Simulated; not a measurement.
# CaMg(100) (Pm-3m bulk, the cell from a database of computed structures, not from a measurement, 7 atomic planes (those closer than 0.6 Å count as one), 12 Å, Mg-terminated, slab composition Mg4Ca3): simulated STM

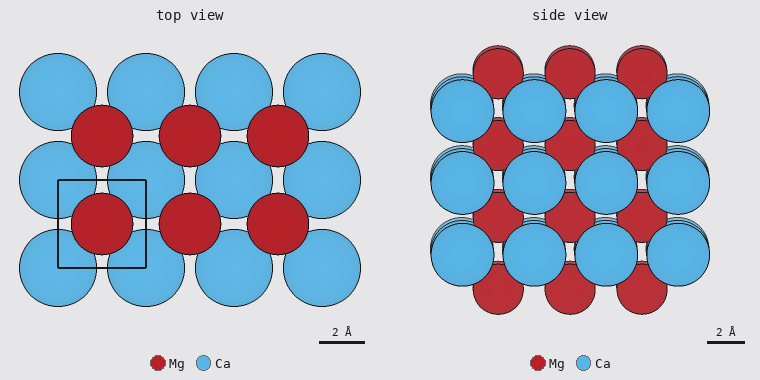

The relaxed structure from above and from the side.

These are results of an electronic-structure code, DFT PBE, scalar-relativistic, plane waves, PAW, not measurements. Cutoff 420 eV, 15 × 15 k-points, Gaussian smearing 0.1 eV, dipole correction. The slab is a cut without reconstruction beyond its cell, at the source's lattice constants, with its lower half held fixed and the rest relaxed. No spin polarisation. The run warns that the functional's potential is rough in the thin density of the vacuum, where the tip is; weak contrasts and barriers may feel it.

Tersoff–Hamann simulation (s-wave tip); biases are sample biases. Bias windows are sharp sums over the levels of the k mesh.

```
CELL_PARAMETERS angstrom
3.96614 0.00000 0.00000
0.00000 3.96614 0.00000
0.00000 0.00000 29.89841
ATOMIC_POSITIONS crystal
Mg 0.50000 0.50000 0.30102
Ca 0.00000 0.00000 0.36735
Mg 0.50000 0.50000 0.43367
Ca 0.00000 0.00000 0.50000
Mg 0.50000 0.50000 0.56633
Ca 0.00000 0.00000 0.63265
Mg 0.50000 0.50000 0.69898
```

The last single point, restarted from the relaxation's density, took 3.7 min on 1 thread of Arm Neoverse V1 (shared host), peak memory 0.91 GiB.

## 1. One image

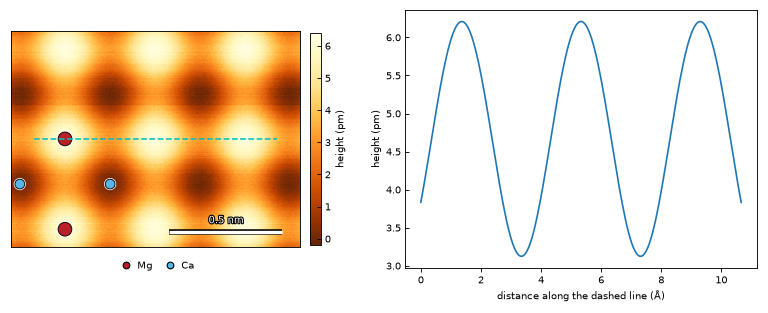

Constant-current image at a set point of 1.1 × 10⁻⁵ e/Å³ of this surface, sample bias −2.00 V. The atoms seen from above are drawn over one corner (deeper ones smaller). The right panel is the profile along the dashed line. Noise was added to mimic a scan.

Question: What lies under the maxima and minima of this image?

Answer: The brightest spots lie over the top Mg atoms; the darkest points are over the sites above the Ca atoms 2.0 Å below the top plane. The corrugation is 6 pm at a mean tip height of 5.0 Å. So weak a contrast (6 pm) depends on the k-mesh and on the tip.

## 2. Approach curves

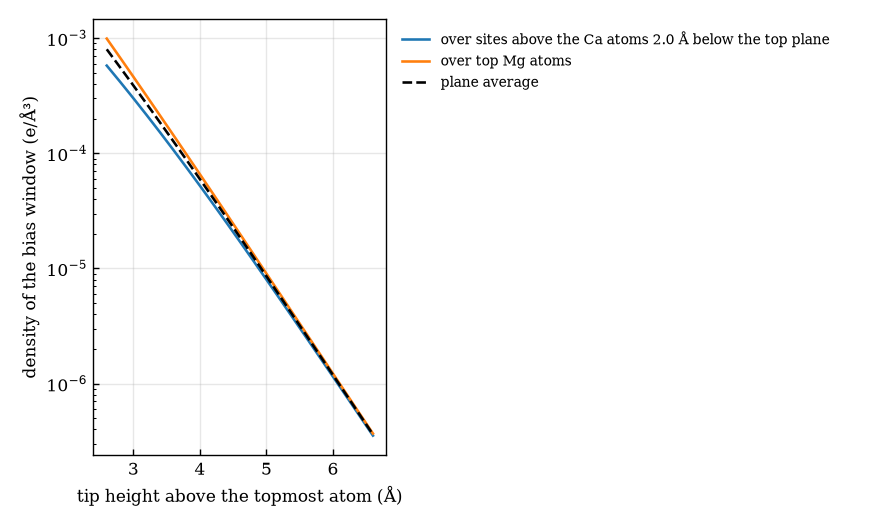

Approach curves over this surface at a sample bias of +0.50 V.

Question: How fast does the current decay, and what apparent barrier height does that imply?

Answer: Near 4 Å the plane average falls as exp(−1.91 z/Å), a factor of 6.8 per ångström, which gives an apparent barrier of 3.5 eV (0.952 eV Å² times the slope squared). The vacuum level lies 3.39 eV above zero bias. The upper edge of the window lies 2.89 eV under it. The apparent barrier is above 2.89 eV. At 4 Å the 0.25 eV of states nearest the upper edge carry 48 % of the density.

## 3. States by depth

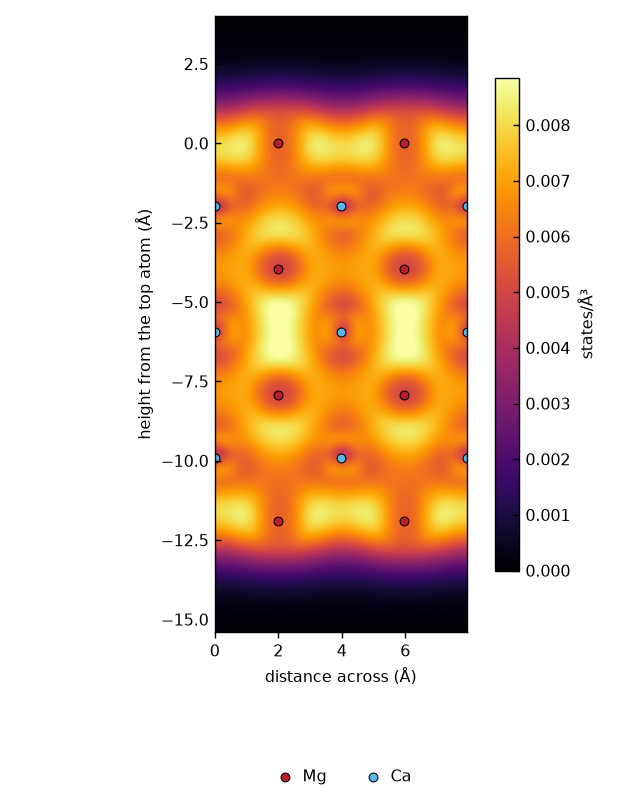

Density of all states between −0.25 and 0.00 eV (zero: the Fermi level) of this surface: side view, averaged along the second cell vector.

The picture shows the smooth PAW orbitals' density alone; the shares below count all of it.

Question: Where in the slab do these states sit?

Answer: The window holds 1.6 states per cell. Shares by plane (space cut midway between planes), top to bottom: Mg 16 %, Ca 14 %, Mg 13 %, Ca 14 %, Mg 13 %, Ca 14 %, Mg 16 %; the outer planes' shares include the vacuum, and density in a gap between layers is shared out between the planes on either side. The states spread through the slab.
